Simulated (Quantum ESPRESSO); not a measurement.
# Angle-resolved view of monolayer H-MoS2, part 3 of 6

Aim: the bands that angle-resolved photoemission would see on monolayer H-MoS2, and the vacuum level.

What experiments report for this system:
- Band energy, valence band maximum at K above that at Gamma: 0.16 eV (scanning tunnelling spectroscopy; monolayer grown on HOPG; 77 K; Difference of STS thresholds assigned to K and Gamma; monolayer on graphite). “Determination of band alignment in the single-layer MoS2/WSe2 heterojunction”, 2015, pmc:4518320.
- Spin–orbit splitting, valence band splitting at K: 144 meV (ARPES, EDC fit, hv=31 eV; MBE-grown epitaxial monolayer islands on graphene/Ir(111); 20 K; From a fit to the energy distribution curve at K; supported on graphene/Ir(111)). “Narrow photoluminescence peak of epitaxial MoS2 on graphene/Ir(111)”, 2018, arxiv:1809.01886.
- Band energy, valence band maximum at Gamma relative to Fermi level, monolayer: -1.68 eV (ARPES; CVD monolayer flake transferred onto epitaxial graphene on SiC; 300 K; Referenced to the Fermi level, so depends on doping and band alignment with the graphene/SiC substrate). “Large area molybdenum disulphide- epitaxial graphene vertical Van der Waals heterostructures”, 2016, pmc:4894673.

Quantum ESPRESSO 7.5; DFT, PBEsol, plane waves, ultrasoft GBRV pseudopotentials, scalar-relativistic (the session's first sound run).

So far, gap on the k-mesh (eV): step 3 (relaxation) 1.62.

## 4. Self-consistent run

The self-consistent run comes first.

Contents of scf.in:

```
&control
  calculation = 'scf'
  prefix = 'pes'
  outdir = './tmp'
  pseudo_dir = './pp'
  tprnfor = .true.
/
&system
  ibrav = 0
  nat = 3
  ntyp = 2
  ecutwfc = 40.0
  ecutrho = 200.0
  occupations = 'smearing'
  nbnd = 21
  smearing = 'fd'
  degauss = 0.00147
/
&electrons
  conv_thr = 1.8e-08
  mixing_beta = 0.3
  electron_maxstep = 120
  mixing_mode = 'local-TF'
/
ATOMIC_SPECIES
S 32.0600 s_pbesol_v1.4.uspp.F.UPF
Mo 95.9500 mo_pbesol_v1.uspp.F.UPF
CELL_PARAMETERS angstrom
 3.168999940 0.000000000 0.000000000
 -1.584499970 2.744433170 0.000000000
 0.000000000 0.000000000 18.130295470
ATOMIC_POSITIONS crystal
S 0.666666670 0.333333330 0.585192230
Mo 0.333333330 0.666666670 0.500000000
S 0.666666670 0.333333330 0.414807770
K_POINTS automatic
12 12 1 0 0 0
```

Launch:

```bash
> OMP_NUM_THREADS=1 mpirun -n 4 pw.x -nk 4 -in scf.in > scf.out
```

The log of the run:

```text
[banner, memory and clock lines left out]
Program PWSCF v.7.5 starts

          URL

     Message from routine setup:
     using ibrav=0 with symmetry is DISCOURAGED, use correct ibrav instead

     G-vector sticks info

     bravais-lattice index     =            0
     lattice parameter (alat)  =       5.9885  a.u.
     unit-cell volume          =    1064.0851 (a.u.)^3
     number of atoms/cell      =            3
     number of atomic types    =            2
     number of electrons       =        26.00
     number of Kohn-Sham states=           21
     kinetic-energy cutoff     =      40.0000  Ry
     charge density cutoff     =     200.0000  Ry
     scf convergence threshold =      1.8E-08
     mixing beta               =       0.3000
     number of iterations used =            8  local-TF  mixing
     Exchange-correlation= SLA  PW   PSX  PSC
                           (   1   4  10   8   0   0   0)

     celldm(1)=   5.988542  celldm(2)=   0.000000  celldm(3)=   0.000000
     celldm(4)=   0.000000  celldm(5)=   0.000000  celldm(6)=   0.000000

     crystal axes: (cart. coord. in units of alat)
               a(1) = (   1.000000   0.000000   0.000000 )
               a(2) = (  -0.500000   0.866025   0.000000 )
               a(3) = (   0.000000   0.000000   5.721141 )

     reciprocal axes: (cart. coord. in units 2 pi/alat)
               b(1) = (  1.000000  0.577351 -0.000000 )
               b(2) = (  0.000000  1.154701  0.000000 )
               b(3) = (  0.000000 -0.000000  0.174790 )

     PseudoPot. # 1 for S  read from file:
     ./pp/s_pbesol_v1.4.uspp.F.UPF
     Pseudo is Ultrasoft + core correction, Zval =  6.0
     Generated by new atomic code, or converted to UPF format
     Using radial grid of  907 points,  6 beta functions with:
                l(1) =   0
                l(2) =   0
                l(3) =   1
                l(4) =   1
                l(5) =   2
                l(6) =   2
     Q(r) pseudized with  8 coefficients,  rinner =    1.300   1.300   1.300
                                                       1.300   1.300

     PseudoPot. # 2 for Mo read from file:
     ./pp/mo_pbesol_v1.uspp.F.UPF
     Pseudo is Ultrasoft + core correction, Zval = 14.0
     Generated by new atomic code, or converted to UPF format
     Using radial grid of  889 points,  6 beta functions with:
                l(1) =   0
                l(2) =   0
                l(3) =   1
                l(4) =   1
                l(5) =   2
                l(6) =   2
     Q(r) pseudized with  6 coefficients,  rinner =    1.000   1.000   1.000
                                                       1.000   1.000

     atomic species   valence    mass     pseudopotential
     S                 6.00    32.06000     S ( 1.00)
     Mo               14.00    95.95000     Mo( 1.00)

     12 Sym. Ops. (no inversion) found

   Cartesian axes

     site n.     atom                  positions (alat units)
         1        S      tau(   1) = (   0.5000000   0.2886750   3.3479673  )
         2        Mo     tau(   2) = (  -0.0000000   0.5773500   2.8605705  )
         3        S      tau(   3) = (   0.5000000   0.2886750   2.3731737  )

     number of k points=    19  Fermi-Dirac smearing, width (Ry)=  0.0015
                       cart. coord. in units 2pi/alat
        k(    1) = (   0.0000000   0.0000000   0.0000000), wk =   0.0138889
        k(    2) = (   0.0000000   0.0962251   0.0000000), wk =   0.0833333
        k(    3) = (   0.0000000   0.1924502   0.0000000), wk =   0.0833333
        k(    4) = (   0.0000000   0.2886753   0.0000000), wk =   0.0833333
        k(    5) = (   0.0000000   0.3849004   0.0000000), wk =   0.0833333
        k(    6) = (   0.0000000   0.4811254   0.0000000), wk =   0.0833333
        k(    7) = (   0.0000000  -0.5773505   0.0000000), wk =   0.0416667
        k(    8) = (   0.0833333   0.1443376   0.0000000), wk =   0.0833333
        k(    9) = (   0.0833333   0.2405627   0.0000000), wk =   0.1666667
        k(   10) = (   0.0833333   0.3367878   0.0000000), wk =   0.1666667
        k(   11) = (   0.0833333   0.4330129   0.0000000), wk =   0.1666667
        k(   12) = (   0.0833333   0.5292380   0.0000000), wk =   0.1666667
        k(   13) = (   0.1666667   0.2886753   0.0000000), wk =   0.0833333
        k(   14) = (   0.1666667   0.3849004   0.0000000), wk =   0.1666667
        k(   15) = (   0.1666667   0.4811254   0.0000000), wk =   0.1666667
        k(   16) = (   0.1666667   0.5773505   0.0000000), wk =   0.0833333
        k(   17) = (   0.2500000   0.4330129   0.0000000), wk =   0.0833333
        k(   18) = (   0.2500000   0.5292380   0.0000000), wk =   0.1666667
        k(   19) = (   0.3333333   0.5773505   0.0000000), wk =   0.0277778

     Dense  grid:    50933 G-vectors     FFT dimensions: (  27,  27, 160)

     Smooth grid:    36161 G-vectors     FFT dimensions: (  25,  25, 144)

     Initial potential from superposition of free atoms

     starting charge      25.9990, renormalised to      26.0000

     negative rho (up, down):  2.451E-03 0.000E+00
     Starting wfcs are   21 randomized atomic wfcs

     per-process dynamical memory:    45.5 Mb

     Self-consistent Calculation

     iteration #  1     ecut=    40.00 Ry     beta= 0.30
     Davidson diagonalization with overlap
     ethr =  1.00E-02,  avg # of iterations =  7.2

     Threshold (ethr) on eigenvalues was too large:
     Diagonalizing with lowered threshold

     Davidson diagonalization with overlap
     ethr =  4.01E-04,  avg # of iterations =  4.2

     negative rho (up, down):  1.431E-03 0.000E+00

     total energy              =    -187.59612982 Ry
     estimated scf accuracy    <       0.12011500 Ry

     iteration #  2     ecut=    40.00 Ry     beta= 0.30
     Davidson diagonalization with overlap
     ethr =  4.62E-04,  avg # of iterations =  1.0

     negative rho (up, down):  2.393E-04 0.000E+00

     total energy              =    -187.55817369 Ry
     estimated scf accuracy    <       0.08587863 Ry

     iteration #  3     ecut=    40.00 Ry     beta= 0.30
     Davidson diagonalization with overlap
     ethr =  3.30E-04,  avg # of iterations =  2.7

     negative rho (up, down):  2.263E-04 0.000E+00

     total energy              =    -187.57374322 Ry
     estimated scf accuracy    <       0.00932803 Ry

     iteration #  4     ecut=    40.00 Ry     beta= 0.30
     Davidson diagonalization with overlap
     ethr =  3.59E-05,  avg # of iterations =  5.1

     negative rho (up, down):  1.718E-04 0.000E+00

     total energy              =    -187.57367971 Ry
[...]
estimated scf accuracy    <       0.00156282 Ry

     iteration #  7     ecut=    40.00 Ry     beta= 0.30
     Davidson diagonalization with overlap
     ethr =  6.01E-06,  avg # of iterations =  3.8

     negative rho (up, down):  1.830E-03 0.000E+00

     total energy              =    -187.57281372 Ry
     estimated scf accuracy    <       0.00086258 Ry

     iteration #  8     ecut=    40.00 Ry     beta= 0.30
     Davidson diagonalization with overlap
     ethr =  3.32E-06,  avg # of iterations =  7.3

     negative rho (up, down):  2.774E-03 0.000E+00

     total energy              =    -187.57292309 Ry
     estimated scf accuracy    <       0.00042003 Ry

     iteration #  9     ecut=    40.00 Ry     beta= 0.30
     Davidson diagonalization with overlap
     ethr =  1.62E-06,  avg # of iterations =  4.2

     negative rho (up, down):  3.225E-03 0.000E+00

     total energy              =    -187.57297700 Ry
     estimated scf accuracy    <       0.00018682 Ry

     iteration # 10     ecut=    40.00 Ry     beta= 0.30
     Davidson diagonalization with overlap
     ethr =  7.19E-07,  avg # of iterations =  4.4

     negative rho (up, down):  2.830E-03 0.000E+00

     total energy              =    -187.57301702 Ry
     estimated scf accuracy    <       0.00006805 Ry

     iteration # 11     ecut=    40.00 Ry     beta= 0.30
     Davidson diagonalization with overlap
     ethr =  2.62E-07,  avg # of iterations =  2.0

     negative rho (up, down):  2.645E-03 0.000E+00

     total energy              =    -187.57302419 Ry
     estimated scf accuracy    <       0.00001518 Ry

     iteration # 12     ecut=    40.00 Ry     beta= 0.30
     Davidson diagonalization with overlap
     ethr =  5.84E-08,  avg # of iterations =  2.0

     negative rho (up, down):  2.637E-03 0.000E+00

     total energy              =    -187.57302627 Ry
     estimated scf accuracy    <       0.00000049 Ry

     iteration # 13     ecut=    40.00 Ry     beta= 0.30
     Davidson diagonalization with overlap
     ethr =  1.87E-09,  avg # of iterations =  3.9

     negative rho (up, down):  2.632E-03 0.000E+00

     total energy              =    -187.57302654 Ry
     estimated scf accuracy    <       0.00000011 Ry

     iteration # 14     ecut=    40.00 Ry     beta= 0.30
     Davidson diagonalization with overlap
     ethr =  4.08E-10,  avg # of iterations =  2.8

     negative rho (up, down):  2.611E-03 0.000E+00

     total energy              =    -187.57302654 Ry
     estimated scf accuracy    <       0.00000018 Ry

     iteration # 15     ecut=    40.00 Ry     beta= 0.30
     Davidson diagonalization with overlap
     ethr =  4.08E-10,  avg # of iterations =  2.1

     negative rho (up, down):  2.610E-03 0.000E+00

     End of self-consistent calculation

          k = 0.0000 0.0000 0.0000 (  4449 PWs)   bands (ev):

   -61.2416 -35.4233 -35.1970 -35.1970 -14.6537 -13.2593  -6.2006  -3.1883
    -3.1883  -2.2250  -2.0369  -2.0369  -0.4427   2.3349   2.3349   2.6472
     2.6472   4.5863   4.9933   5.4772   5.9524

          k = 0.0000 0.0962 0.0000 (  4479 PWs)   bands (ev):

   -61.2389 -35.4180 -35.2244 -35.2032 -14.5477 -13.2178  -6.0825  -3.4185
    -3.0773  -2.7748  -2.2036  -1.6414  -0.4974   2.1944   2.3560   2.5234
     2.5240   4.7414   5.1305   5.7642   6.3035

          k = 0.0000 0.1925 0.0000 (  4521 PWs)   bands (ev):

   -61.2316 -35.4032 -35.2987 -35.2201 -14.2467 -13.0999  -5.7884  -3.9393
    -3.4455  -2.7669  -2.5958  -1.5240  -0.7448   1.9019   2.1372   2.2375
     2.9568   5.1581   5.5325   6.2190   7.3519

          k = 0.0000 0.2887 0.0000 (  4526 PWs)   bands (ev):

   -61.2215 -35.3987 -35.3830 -35.2431 -13.8014 -12.9269  -5.5919  -4.3579
    -4.1154  -3.0348  -2.3286  -1.7601  -1.2037   1.7627   1.9503   2.4744
     3.4066   5.8088   6.1674   6.7694   8.0278

          k = 0.0000 0.3849 0.0000 (  4514 PWs)   bands (ev):

   -61.2113 -35.4972 -35.3626 -35.2659 -13.3021 -12.7369  -5.8439  -4.7264
    -4.4266  -3.4038  -2.0591  -1.8848  -1.4754   1.7888   1.9234   2.9751
     3.7344   6.6023   6.9044   7.2798   7.5489

          k = 0.0000 0.4811 0.0000 (  4548 PWs)   bands (ev):

   -61.2039 -35.5683 -35.3477 -35.2826 -12.8868 -12.5844  -6.2087  -5.1698
    -4.5329  -3.6432  -2.2501  -1.5718  -1.3007   1.7764   2.1877   3.3314
     3.9131   6.1624   7.2450   7.4691   8.2230

          k = 0.0000-0.5774 0.0000 (  4552 PWs)   bands (ev):

   -61.2012 -35.5942 -35.3423 -35.2887 -12.7202 -12.5251  -6.3635  -5.3334
    -4.6172  -3.7256  -2.3113  -1.4640  -1.1250   1.8025   2.3368   3.4404
     3.9674   5.6443   7.3463   7.7984   8.5296

          k = 0.0833 0.1443 0.0000 (  4522 PWs)   bands (ev):

   -61.2339 -35.4079 -35.2739 -35.2162 -14.3441 -13.1380  -5.8725  -3.7873
    -3.2209  -2.8744  -2.5882  -1.4282  -0.6491   2.0063   2.0458   2.3039
     2.8770   5.0246   5.4008   6.1000   7.0643

          k = 0.0833 0.2406 0.0000 (  4529 PWs)   bands (ev):

[...]
3.3692   5.5613   5.9246   6.6027   7.8951

          k = 0.0833 0.3368 0.0000 (  4528 PWs)   bands (ev):

[...]
3.7526   6.3177   6.6484   7.2220   8.0426

          k = 0.0833 0.4330 0.0000 (  4549 PWs)   bands (ev):

[...]
3.8968   6.7508   7.3591   7.3609   7.9960

          k = 0.0833 0.5292 0.0000 (  4559 PWs)   bands (ev):

[...]
3.7860   5.9091   7.7676   7.9867   8.5486

          k = 0.1667 0.2887 0.0000 (  4540 PWs)   bands (ev):

[...]
3.8199   6.2144   6.5530   7.1945   8.5278

          k = 0.1667 0.3849 0.0000 (  4538 PWs)   bands (ev):

[...]
4.0558   7.0053   7.3444   7.6697   8.0248

          k = 0.1667 0.4811 0.0000 (  4574 PWs)   bands (ev):

[...]
4.0630   6.5431   8.0958   8.1255   8.7728

          k = 0.1667 0.5774 0.0000 (  4582 PWs)   bands (ev):

   -61.1989 -35.5620 -35.3510 -35.3376 -12.5957 -12.4490  -5.9636  -5.6645
    -4.4960  -3.6554  -2.8646  -2.3222  -0.8233   1.6837   2.6361   3.0994
     4.0084   6.0624   8.6471   8.6768   8.9421

          k = 0.2500 0.4330 0.0000 (  4560 PWs)   bands (ev):

   -61.2012 -35.5214 -35.3644 -35.3423 -12.7482 -12.4997  -5.7062  -5.5119
    -4.1118  -3.7431  -3.4567  -2.0663  -1.0329   1.7452   2.3960   2.6775
     4.2431   7.0663   7.8464   8.1389   8.5074

          k = 0.2500 0.5292 0.0000 (  4592 PWs)   bands (ev):

   -61.1975 -35.5265 -35.4038 -35.3349 -12.5239 -12.4023  -5.8637  -5.5628
    -4.3612  -3.7334  -3.5385  -2.4020  -0.7140   1.4452   2.7367   2.8996
     4.3646   6.5454   7.7127   8.7922   9.3926

          k = 0.3333 0.5774 0.0000 (  4590 PWs)   bands (ev):

   -61.1962 -35.4975 -35.4495 -35.3321 -12.4430 -12.3610  -6.0170  -5.1506
    -4.6445  -4.0641  -3.3736  -2.5903  -0.5130   1.1802   2.6405   3.1778
     4.5258   6.7328   7.1240   9.0893   9.9867

     the Fermi energy is     0.1140 ev

!    total energy              =    -187.57302658 Ry
     estimated scf accuracy    <          1.2E-09 Ry
     smearing contrib. (-TS)   =      -0.00000000 Ry
     internal energy E=F+TS    =    -187.57302658 Ry

     The total energy is F=E-TS. E is the sum of the following terms:
     one-electron contribution =    -976.46391613 Ry
     hartree contribution      =     489.06831003 Ry
     xc contribution           =     -35.99853216 Ry
     ewald contribution        =     335.82111168 Ry

     convergence has been achieved in  15 iterations

     negative rho (up, down):  2.610E-03 0.000E+00

     Forces acting on atoms (cartesian axes, Ry/au):

     atom    1 type  1   force =     0.00000000   -0.00000000    0.00231290
     atom    2 type  2   force =    -0.00000000    0.00000000    0.00000000
     atom    3 type  1   force =    -0.00000000   -0.00000000   -0.00231290

     Total force =     0.003271     Total SCF correction =     0.000043

     XML data file, charge density, pseudopotentials, collected wavefunctions

                                        0.00s GPU  (     371 calls)
```

Elapsed: 11 s, on 4 MPI ranks of AMD EPYC 9R45, shared host; 42 s of CPU time.

This step gave:

| Property | Result |
| --- | --- |
| free energy | -2552.0610 eV |
| Fermi energy | 0.1140 eV |

## 5. Planar potential and vacuum level

pp.x writes the bare plus Hartree potential and average.x takes its planar mean, whose flat part in the vacuum is the vacuum level.

Contents of pp.in:

```
&inputpp
  prefix = 'pes'
  outdir = './tmp'
  filplot = 'v.dat'
  plot_num = 11
/
```

Contents of average.in:

```
1
v.dat
1.0
400
3
3.779
```

Launch:

```bash
> OMP_NUM_THREADS=1 pp.x -in pp.in > pp.out
> OMP_NUM_THREADS=1 average.x < average.in > average.out
```

The log of the run:

```text
[banner, memory and clock lines left out]
Program POST-PROC v.7.5 starts

          URL

     ./tmp/pes.save/

     IMPORTANT: XC functional enforced from input :
     Exchange-correlation= PBESOL
                           (   1   4  10   8   0   0   0)
     Any further DFT definition will be discarded
     Please, verify this is what you really want

     G-vector sticks info

     negative rho (up, down):  2.610E-03 0.000E+00

     Calling punch_plot, plot_num =  11
     Writing data to file  v.dat
     Message from routine chdens:
     namelist plot not found or invalid, exiting
```

Run time: 2.7 s. Hardware: 1 MPI rank.

Numbers from this step:

* ionisation potential, upper face: 5.955 eV
* upper vacuum level less the lowest empty level (Kohn–Sham affinity): 4.332 eV
* ionisation potential, lower face: 5.955 eV

From the valence-band maximum. Planar mean, electrostatic potential against z:

| z (Å) | planar mean, electrostatic potential (eV) |
| --- | --- |
| 0 | 5.96 |
| 2 | 5.96 |
| 4 | 5.95 |
| 6 | 5.53 |
| 8 | -7.82 |
| 10 | -6.21 |
| 12 | 5.32 |
| 14 | 5.95 |
| 16 | 5.96 |
| 18 | 5.96 |

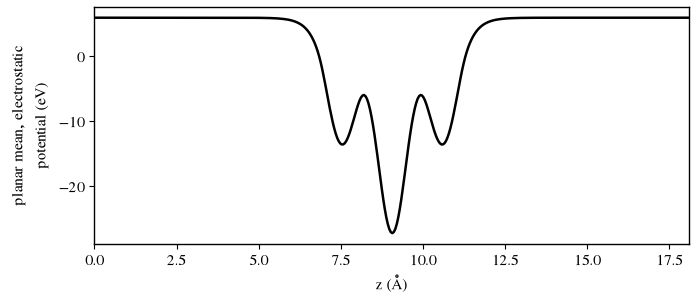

Planar mean, electrostatic potential against z.

(Part 3 of 6 ends here.)

[Logs are printed without paths, hosts, clocks, repeated set-up lines and the standing remarks that a program may print on its own settings, such as how far it seeks lower states.]

[Hosts, paths, dates, database ids (printed as entryN), source tags and the programs' standing remarks are cut or masked in the printed files.]

[Maps of the electrostatic potential energy from the unnamed code leave out the sawtooth potential of an applied field or a dipole correction, so their vacuum need not be flat; work functions include it.]
